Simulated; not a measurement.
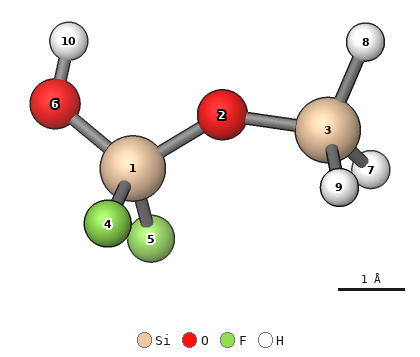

*The starting structure (ball-and-stick view, seen at a tilt; atoms are numbered from 1 in the order of the input).*

Bond lengths as drawn: F–Si 1.58 Å, H–O 0.98 Å, H–Si 1.48 Å and O–Si 1.60 to 1.65 Å.

Run report: Si₂H₄O₂F₂, geometry relaxation (part 1 of 2)

Si₂H₄O₂F₂, computed with RKS PBE0-D4/def2-TZVP.

Figures and captions count atoms from 1; the log counts them from 0 in places.

### Input file
```yaml
crystal:
  periodic: [false, false, false]
  atoms:
    - {symbol: Si, position_ang: [-0.610269, -0.135660, 1.373876]}
    - {symbol: O, position_ang: [-0.202330, -0.451346, -0.163003]}
    - {symbol: Si, position_ang: [-0.484802, -1.530326, -1.377648]}
    - {symbol: F, position_ang: [-0.049708, -1.288178, 2.296655]}
    - {symbol: F, position_ang: [-2.180424, -0.218438, 1.517940]}
    - {symbol: O, position_ang: [-0.060074, 1.289655, 1.836866]}
    - {symbol: H, position_ang: [-1.904066, -1.462956, -1.799754]}
    - {symbol: H, position_ang: [0.397258, -1.134980, -2.503688]}
    - {symbol: H, position_ang: [-0.149445, -2.903800, -0.930554]}
    - {symbol: H, position_ang: [0.460398, 1.791017, 1.179246]}
basis:
  gaussian: {orbitals: def2-TZVP}
hamiltonian: {xc: pbe0, dispersion: d4}
relax: {f_tol: 0.005, max_steps: 200}
```

Hardware: 4 CPU threads and a GPU, shared host.

Run as:
```bash
dft run in.yaml --threads 4 --pin off --events-out ev --progress --plain --max-ram 41984MiB --backend cuda --devices 0, --max-vram 37GiB
```

### Output
```
Functional definition: PBE0
  name "PBE0"
  cite "Adamo & Barone, J. Chem. Phys. 110, 6158 (1999) doi:10.1063/1.478522"
  cite "Perdew, Burke & Ernzerhof, Phys. Rev. Lett. 77, 3865 (1996) doi:10.1103/PhysRevLett.77.3865"
  parent pbe
  parameter a = 0.25
  parameter kappa = 0.804
  parameter beta = 0.06672455060314922
  exchange = (1 - a)*pbe_x(kappa = kappa, mu = beta*pi^2/3) + a*exact_x
  correlation = pbe_c(beta = beta)
1326 factors; their error is unknown
mean field evaluation 1: about -25335.5814 eV, gradient 7.9e1 eV
mean field evaluation 2: about -25325.2331 eV, gradient 1.1e2 eV
mean field evaluation 4: about -25344.4329 eV, gradient 5.3e0 eV
mean field evaluation 8: about -25344.4696 eV, gradient 7.1e-2 eV
mean field evaluation 16: about -25344.5672 eV, gradient 3.4e-5 eV
mean field -25344.56721060 eV, -931.3956658248 hartree, gradient 3.4e-5 eV, S^2 0.000000; 0 other end points of the search recorded, 0 dependent functions left out
the calculation of the forces begins
reference -25344.56724273 eV, -931.3956670057 hartree; 33, 33 occupied and 189, 189 virtual orbitals, 1326 factors
relax step   1: F+E_penalty+E_count = -25344.76567132 eV  Δ(F+E_penalty+E_count) = +0.000e0 eV  max|allowed force component| = 8.944e-1 eV/Å  Δτ_max = 0.0000 Å  (27 SCF iters, accepted)
these checks for a lower state are left out or cut short: starts, cluster_reference, orbital_swaps, neighbouring_geometries, increment
1326 factors; their error is unknown
mean field -25344.58523990 eV, -931.3963283893 hartree, gradient 8.4e-6 eV, S^2 0.000000; 0 other end points of the search recorded, 0 dependent functions left out
[... from here on the field's lines of each further geometry are left out, up to the last ...]
relax step   2: F+E_penalty+E_count = -25344.78360835 eV  Δ(F+E_penalty+E_count) = -1.794e-2 eV  max|allowed force component| = 5.593e-1 eV/Å  Δτ_max = 0.0105 Å  (31 SCF iters, accepted)
relax step   3: F+E_penalty+E_count = -25344.79073074 eV  Δ(F+E_penalty+E_count) = -7.122e-3 eV  max|allowed force component| = 9.935e-2 eV/Å  Δτ_max = 0.0141 Å  (31 SCF iters, accepted)
relax step   4: F+E_penalty+E_count = -25344.79326303 eV  Δ(F+E_penalty+E_count) = -2.532e-3 eV  max|allowed force component| = 9.525e-2 eV/Å  Δτ_max = 0.0379 Å  (30 SCF iters, accepted)
relax step   5: F+E_penalty+E_count = -25344.79474143 eV  Δ(F+E_penalty+E_count) = -1.478e-3 eV  max|allowed force component| = 3.352e-2 eV/Å  Δτ_max = 0.0453 Å  (30 SCF iters, accepted)
relax step   6: F+E_penalty+E_count = -25344.79534843 eV  Δ(F+E_penalty+E_count) = -6.070e-4 eV  max|allowed force component| = 5.041e-3 eV/Å  Δτ_max = 0.0187 Å  (31 SCF iters, accepted)
relax step   7: F+E_penalty+E_count = -25344.79546862 eV  Δ(F+E_penalty+E_count) = -1.202e-4 eV  max|allowed force component| = 2.294e-3 eV/Å  Δτ_max = 0.0151 Å  (31 SCF iters, accepted)
relax step   8: F+E_penalty+E_count = -25344.79554058 eV  Δ(F+E_penalty+E_count) = -7.196e-5 eV  max|allowed force component| = 9.870e-3 eV/Å  Δτ_max = 0.0213 Å  (31 SCF iters, accepted)
relax step   9: F+E_penalty+E_count = -25344.79540858 eV  Δ(F+E_penalty+E_count) = +1.320e-4 eV  max|allowed force component| = 3.222e-2 eV/Å  Δτ_max = 0.0320 Å  (30 SCF iters, rejected (line search))
relax step  10: F+E_penalty+E_count = -25344.79559590 eV  Δ(F+E_penalty+E_count) = -5.532e-5 eV  max|allowed force component| = 7.837e-3 eV/Å  Δτ_max = 0.0156 Å  (31 SCF iters, accepted)
relax step  11: F+E_penalty+E_count = -25344.79561564 eV  Δ(F+E_penalty+E_count) = -1.973e-5 eV  max|allowed force component| = 1.292e-2 eV/Å  Δτ_max = 0.0071 Å  (32 SCF iters, accepted)
relax step  12: F+E_penalty+E_count = -25344.79090333 eV  Δ(F+E_penalty+E_count) = +4.712e-3 eV  max|allowed force component| = 2.530e-1 eV/Å  Δτ_max = 0.1465 Å  (29 SCF iters, rejected (line search))
relax step  13: F+E_penalty+E_count = -25344.79564051 eV  Δ(F+E_penalty+E_count) = -2.487e-5 eV  max|allowed force component| = 5.935e-2 eV/Å  Δτ_max = 0.0137 Å  (31 SCF iters, accepted)
relax step  14: F+E_penalty+E_count = -25344.79598464 eV  Δ(F+E_penalty+E_count) = -3.441e-4 eV  max|allowed force component| = 6.873e-2 eV/Å  Δτ_max = 0.0334 Å  (30 SCF iters, accepted)
relax step  15: F+E_penalty+E_count = -25344.79538253 eV  Δ(F+E_penalty+E_count) = +6.021e-4 eV  max|allowed force component| = 1.536e-1 eV/Å  Δτ_max = 0.0795 Å  (30 SCF iters, rejected (line search))
relax step  16: F+E_penalty+E_count = -25344.79597934 eV  Δ(F+E_penalty+E_count) = +5.306e-6 eV  max|allowed force component| = 1.534e-1 eV/Å  Δτ_max = 0.0398 Å  (31 SCF iters, rejected (line search))
relax step  17: F+E_penalty+E_count = -25344.79633813 eV  Δ(F+E_penalty+E_count) = -3.535e-4 eV  max|allowed force component| = 1.801e-2 eV/Å  Δτ_max = 0.0192 Å  (31 SCF iters, accepted)
relax step  18: F+E_penalty+E_count = -25344.79492453 eV  Δ(F+E_penalty+E_count) = +1.414e-3 eV  max|allowed force component| = 3.249e-1 eV/Å  Δτ_max = 0.0538 Å  (30 SCF iters, rejected (line search))
relax step  19: F+E_penalty+E_count = -25344.79671819 eV  Δ(F+E_penalty+E_count) = -3.801e-4 eV  max|allowed force component| = 3.740e-2 eV/Å  Δτ_max = 0.0269 Å  (30 SCF iters, accepted)
relax step  20: F+E_penalty+E_count = -25344.79703371 eV  Δ(F+E_penalty+E_count) = -3.155e-4 eV  max|allowed force component| = 8.047e-2 eV/Å  Δτ_max = 0.0273 Å  (31 SCF iters, accepted)
relax step  21: F+E_penalty+E_count = -25344.79756017 eV  Δ(F+E_penalty+E_count) = -5.265e-4 eV  max|allowed force component| = 6.765e-2 eV/Å  Δτ_max = 0.0422 Å  (30 SCF iters, accepted)
relax step  22: F+E_penalty+E_count = -25344.79900261 eV  Δ(F+E_penalty+E_count) = -1.442e-3 eV  max|allowed force component| = 3.679e-2 eV/Å  Δτ_max = 0.0633 Å  (30 SCF iters, accepted)
relax step  23: F+E_penalty+E_count = -25344.79913155 eV  Δ(F+E_penalty+E_count) = -1.289e-4 eV  max|allowed force component| = 5.352e-2 eV/Å  Δτ_max = 0.0240 Å  (30 SCF iters, accepted)
relax step  24: F+E_penalty+E_count = -25344.79975909 eV  Δ(F+E_penalty+E_count) = -6.275e-4 eV  max|allowed force component| = 6.322e-3 eV/Å  Δτ_max = 0.0566 Å  (30 SCF iters, accepted)
relax step  25: F+E_penalty+E_count = -25344.79333985 eV  Δ(F+E_penalty+E_count) = +6.419e-3 eV  max|allowed force component| = 7.480e-1 eV/Å  Δτ_max = 0.1023 Å  (30 SCF iters, rejected (line search))
relax step  26: F+E_penalty+E_count = -25344.79982876 eV  Δ(F+E_penalty+E_count) = -6.968e-5 eV  max|allowed force component| = 2.830e-2 eV/Å  Δτ_max = 0.0214 Å  (31 SCF iters, accepted)
relax step  27: F+E_penalty+E_count = -25344.79988346 eV  Δ(F+E_penalty+E_count) = -5.469e-5 eV  max|allowed force component| = 1.884e-2 eV/Å  Δτ_max = 0.0064 Å  (32 SCF iters, accepted)
relax step  28: F+E_penalty+E_count = -25344.79996729 eV  Δ(F+E_penalty+E_count) = -8.383e-5 eV  max|allowed force component| = 6.146e-3 eV/Å  Δτ_max = 0.0210 Å  (31 SCF iters, accepted)
relax step  29: F+E_penalty+E_count = -25344.79998399 eV  Δ(F+E_penalty+E_count) = -1.670e-5 eV  max|allowed force component| = 2.668e-3 eV/Å  Δτ_max = 0.0088 Å  (32 SCF iters, accepted)
relax step  30: F+E_penalty+E_count = -25344.79997803 eV  Δ(F+E_penalty+E_count) = +5.960e-6 eV  max|allowed force component| = 1.446e-2 eV/Å  Δτ_max = 0.0149 Å  (31 SCF iters, rejected (line search))
the calculation of the forces begins
reference -25344.60332226 eV, -931.3969929039 hartree; 33, 33 occupied and 189, 189 virtual orbitals, 1326 factors
relax step  31: F+E_penalty+E_count = -25344.79998659 eV  Δ(F+E_penalty+E_count) = -2.601e-6 eV  max|allowed force component| = 4.896e-3 eV/Å  Δτ_max = 0.0073 Å  (32 SCF iters, accepted)
```

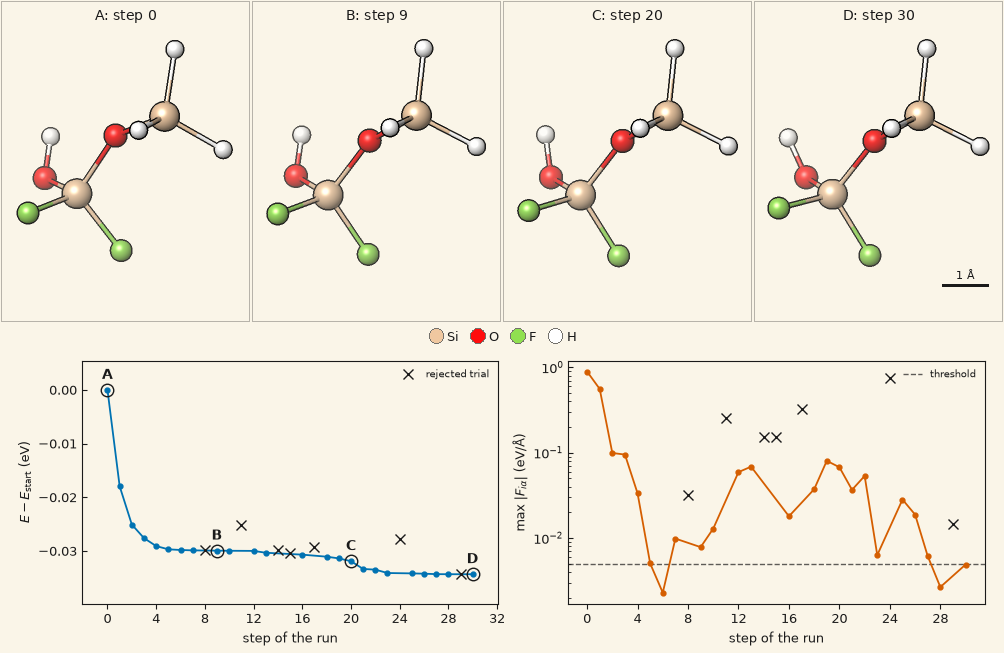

*Frames of the relaxation (ball-and-stick view, seen at a tilt) above the curves, on which the letters mark them (the first geometry is step 0 here and step 1 in the log).*

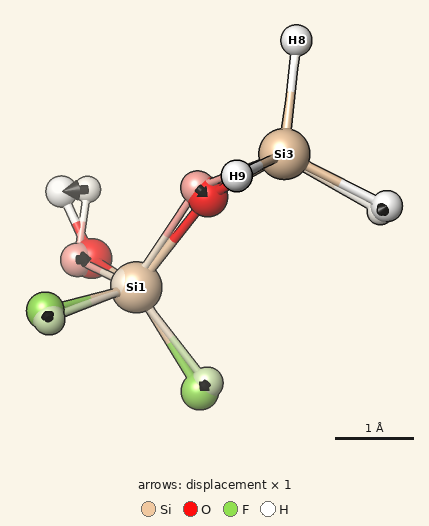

*Start (faint) and end (solid) with the displacements as black arrows, at true length (ball-and-stick view, seen at a tilt). The two geometries are laid on each other by the best rigid fit.*

The largest move after the best rigid fit is that of H10, 0.35 Å. Largest moves by element: H 0.35 Å, O 0.21 Å, F 0.15 Å, Si 0.06 Å. Among the contacts that change: Si1–O2 1.621 → 1.601 Å, O6–H10 0.977 → 0.957 Å, Si1–O6 1.596 → 1.610 Å, Si1–F5 1.579 → 1.573 Å. Among the angles that change: Si1–O2–Si3 141.5° → 149.7°, F5–Si1–O6 111.3° → 106.7°, Si1–O6–H10 116.5° → 119.3°. After 30 geometry steps the energy has fallen by 0.034 eV. Largest force component: 0.89 eV/Å at the start, 0.0049 eV/Å at the end. The line search rejected the trial steps at points 8, 11, 14, 15, 17, 24, 29 (counted from 0) and went back. (Atoms are counted from 1 in the order of the input.)

```
1326 factors; their error is unknown
mean field -25344.60328970 eV, -931.3969917075 hartree, gradient 4.4e-5 eV, S^2 0.000000; 1 other end points of the search recorded, 0 dependent functions left out
the calculation of the forces begins
reference -25344.60332226 eV, -931.3969929039 hartree; 33, 33 occupied and 189, 189 virtual orbitals, 1326 factors
Total energy: -25344.80001915 eV, -931.4042213811 hartree
Atom 0 at    -0.659924    -0.109169     1.346154 Å, force     0.000734     0.000956    -0.000103 eV/Å
Atom 1 at    -0.375374    -0.491047    -0.182187 Å, force     0.000011     0.000170     0.001074 eV/Å
Atom 2 at    -0.501437    -1.560537    -1.424557 Å, force     0.002227     0.001370    -0.002362 eV/Å
Atom 3 at     0.051857    -1.172169     2.273202 Å, force    -0.000091     0.000513    -0.000067 eV/Å
Atom 4 at    -2.198201    -0.184357     1.667691 Å, force    -0.000355     0.000081     0.000066 eV/Å
Atom 5 at    -0.186378     1.388056     1.703069 Å, force     0.004498    -0.000246    -0.002038 eV/Å
Atom 6 at    -1.897178    -1.573031    -1.924606 Å, force    -0.000046    -0.001741     0.001328 eV/Å
Atom 7 at     0.418602    -1.109613    -2.494757 Å, force     0.000169     0.000794    -0.000286 eV/Å
Atom 8 at    -0.117068    -2.916645    -0.962055 Å, force    -0.002249    -0.000252     0.000697 eV/Å
Atom 9 at     0.681638     1.683500     1.427983 Å, force    -0.004896    -0.001645     0.001691 eV/Å
Dipole moment:     0.362594     0.075519    -0.376117 e Å
```

### Trajectory as extended XYZ (Å, eV, eV/Å), 31 frames, from step=1 to step=31
```
10
Properties=species:S:1:pos:R:3:forces:R:3 step=1 energy=-25344.76567
Si   -0.6103   -0.1357    1.3739   -0.1195  -0.8840  -0.6939
O    -0.2023   -0.4513   -0.1630   -0.1488   0.1113   0.4313
Si   -0.4848   -1.5303   -1.3776    0.1358   0.0813  -0.0985
F    -0.0497   -1.2882    2.2967   -0.0087   0.1631   0.0513
F    -2.1804   -0.2184    1.5179    0.0682   0.1247   0.0857
O    -0.0601    1.2897    1.8369    0.6534   0.8944  -0.5132
H    -1.9041   -1.4630   -1.7998   -0.0216  -0.0035   0.0205
H     0.3973   -1.1350   -2.5037   -0.0348  -0.0318   0.0127
H    -0.1494   -2.9038   -0.9306   -0.0179  -0.0054   0.0209
H     0.4604    1.7910    1.1792   -0.5060  -0.4502   0.6833
10
Properties=species:S:1:pos:R:3:forces:R:3 step=2 energy=-25344.78361
Si   -0.6106   -0.1407    1.3697   -0.0662  -0.5593  -0.4466
O    -0.2039   -0.4536   -0.1625   -0.0990   0.0711   0.2852
Si   -0.4794   -1.5276   -1.3831    0.0368   0.0119  -0.0441
F    -0.0490   -1.2836    2.3022   -0.0042   0.1177   0.0329
F    -2.1797   -0.2131    1.5232    0.0521   0.0911   0.0585
O    -0.0583    1.2904    1.8323    0.2070   0.3412  -0.0990
H    -1.9021   -1.4644   -1.7964   -0.0037   0.0123  -0.0014
H     0.3988   -1.1371   -2.5117   -0.0126  -0.0102   0.0116
H    -0.1535   -2.9019   -0.9303    0.0103   0.0014   0.0039
H     0.4543    1.7867    1.1866   -0.1204  -0.0773   0.1990
10
Properties=species:S:1:pos:R:3:forces:R:3 step=3 energy=-25344.79073
Si   -0.6125   -0.1496    1.3652    0.0112  -0.0569  -0.0436
O    -0.2112   -0.4611   -0.1591   -0.0416  -0.0235   0.0272
Si   -0.4789   -1.5293   -1.3872    0.0108  -0.0067  -0.0313
F    -0.0485   -1.2776    2.3119    0.0016   0.0476   0.0127
F    -2.1797   -0.2051    1.5348    0.0216   0.0400   0.0227
O    -0.0560    1.2902    1.8264   -0.0800  -0.0993   0.0684
H    -1.9011   -1.4603   -1.8030    0.0071  -0.0050   0.0029
H     0.3996   -1.1376   -2.5131    0.0083   0.0107   0.0006
H    -0.1477   -2.9029   -0.9354   -0.0069   0.0035  -0.0028
H     0.4525    1.7883    1.1893    0.0679   0.0897  -0.0568
10
Properties=species:S:1:pos:R:3:forces:R:3 step=4 energy=-25344.79326
Si   -0.6152   -0.1494    1.3734   -0.0360  -0.0953   0.0028
O    -0.2368   -0.4865   -0.1475    0.0162   0.0278  -0.0179
Si   -0.4795   -1.5338   -1.3940   -0.0201  -0.0486  -0.0272
F    -0.0485   -1.2687    2.3289    0.0101   0.0467   0.0152
F    -2.1807   -0.1926    1.5608    0.0118   0.0440   0.0254
O    -0.0483    1.2904    1.8148   -0.0499  -0.0329   0.0865
H    -1.8967   -1.4682   -1.8260    0.0005  -0.0058  -0.0018
H     0.4085   -1.1195   -2.5025    0.0245   0.0178  -0.0184
H    -0.1442   -2.9114   -0.9586   -0.0046  -0.0028  -0.0068
H     0.4579    1.7947    1.1806    0.0476   0.0490  -0.0577
10
Properties=species:S:1:pos:R:3:forces:R:3 step=5 energy=-25344.79474
Si   -0.6205   -0.1512    1.3846    0.0047   0.0057  -0.0255
O    -0.2619   -0.5115   -0.1376   -0.0317  -0.0283   0.0224
Si   -0.4797   -1.5414   -1.4062    0.0024   0.0204   0.0335
F    -0.0462   -1.2515    2.3570   -0.0028   0.0032  -0.0228
F    -2.1830   -0.1697    1.5999    0.0245  -0.0034  -0.0146
O    -0.0412    1.2910    1.8064   -0.0136  -0.0123   0.0175
H    -1.8919   -1.4853   -1.8557    0.0057   0.0169  -0.0030
H     0.4233   -1.0962   -2.4940   -0.0111  -0.0040   0.0133
H    -0.1446   -2.9265   -0.9946    0.0156   0.0102   0.0054
H     0.4622    1.7973    1.1702    0.0063  -0.0084  -0.0262
10
Properties=species:S:1:pos:R:3:forces:R:3 step=6 energy=-25344.79535
Si   -0.6238   -0.1511    1.3876   -0.0050   0.0028   0.0038
O    -0.2749   -0.5127   -0.1345   -0.0040  -0.0018   0.0021
Si   -0.4801   -1.5402   -1.4044    0.0003  -0.0010  -0.0032
F    -0.0488   -1.2548    2.3549    0.0009   0.0000  -0.0028
F    -2.1849   -0.1638    1.6086    0.0019  -0.0005   0.0002
O    -0.0359    1.2895    1.8034    0.0033   0.0009  -0.0023
H    -1.8898   -1.4871   -1.8617    0.0018   0.0006   0.0005
H     0.4240   -1.0880   -2.4875    0.0003  -0.0004   0.0018
H    -0.1340   -2.9223   -0.9925    0.0015   0.0037   0.0008
H     0.4647    1.7854    1.1560   -0.0008  -0.0043  -0.0008
10
Properties=species:S:1:pos:R:3:forces:R:3 step=7 energy=-25344.79547
Si   -0.6273   -0.1500    1.3892   -0.0008   0.0009  -0.0011
O    -0.2897   -0.5099   -0.1356   -0.0012   0.0007   0.0006
Si   -0.4806   -1.5398   -1.4053    0.0005  -0.0013  -0.0005
F    -0.0483   -1.2573    2.3503   -0.0004   0.0009  -0.0013
F    -2.1866   -0.1583    1.6212    0.0002   0.0000   0.0023
O    -0.0326    1.2888    1.8019   -0.0001  -0.0012  -0.0003
H    -1.8875   -1.4949   -1.8713    0.0000  -0.0005  -0.0006
H     0.4276   -1.0840   -2.4835    0.0003   0.0004   0.0012
H    -0.1287   -2.9191   -0.9892    0.0005   0.0010   0.0000
H     0.4701    1.7794    1.1522    0.0011  -0.0010  -0.0002
10
Properties=species:S:1:pos:R:3:forces:R:3 step=8 energy=-25344.79554
Si   -0.6321   -0.1479    1.3905    0.0005  -0.0017   0.0050
O    -0.3103   -0.5053   -0.1380   -0.0078  -0.0020   0.0013
Si   -0.4820   -1.5402   -1.4061    0.0080   0.0067  -0.0099
F    -0.0480   -1.2603    2.3427   -0.0005  -0.0008  -0.0013
F    -2.1888   -0.1500    1.6392    0.0026   0.0009  -0.0013
O    -0.0280    1.2880    1.8004   -0.0026  -0.0002  -0.0039
H    -1.8845   -1.5083   -1.8866   -0.0001  -0.0011   0.0069
H     0.4315   -1.0775   -2.4768    0.0008  -0.0034  -0.0014
H    -0.1207   -2.9155   -0.9849   -0.0024   0.0014   0.0027
H     0.4794    1.7721    1.1494    0.0014   0.0003   0.0019
10
Properties=species:S:1:pos:R:3:forces:R:3 step=9 energy=-25344.79541 accepted=F
Si   -0.6397   -0.1452    1.3905   -0.0004  -0.0086   0.0076
O    -0.3397   -0.4941   -0.1441    0.0065   0.0127  -0.0092
Si   -0.4808   -1.5366   -1.4092   -0.0290  -0.0293   0.0322
F    -0.0489   -1.2683    2.3264   -0.0033   0.0030  -0.0015
F    -2.1925   -0.1392    1.6613    0.0096   0.0019  -0.0022
O    -0.0227    1.2857    1.7995    0.0026   0.0056  -0.0183
H    -1.8816   -1.5299   -1.8966    0.0148   0.0119  -0.0161
H     0.4397   -1.0716   -2.4728   -0.0082   0.0036  -0.0027
H    -0.1108   -2.9046   -0.9718    0.0123   0.0007  -0.0076
H     0.4935    1.7587    1.1467   -0.0050  -0.0014   0.0179
```

Time and hardware: the PBE0-D4/def2-TZVP relaxation behind this (10 atoms in its input) needed 66 s of wall time on one NVIDIA H100 GPU, with 4 threads of AMD EPYC 7R13. The machine and GPU were shared with other jobs. The program was a development build.
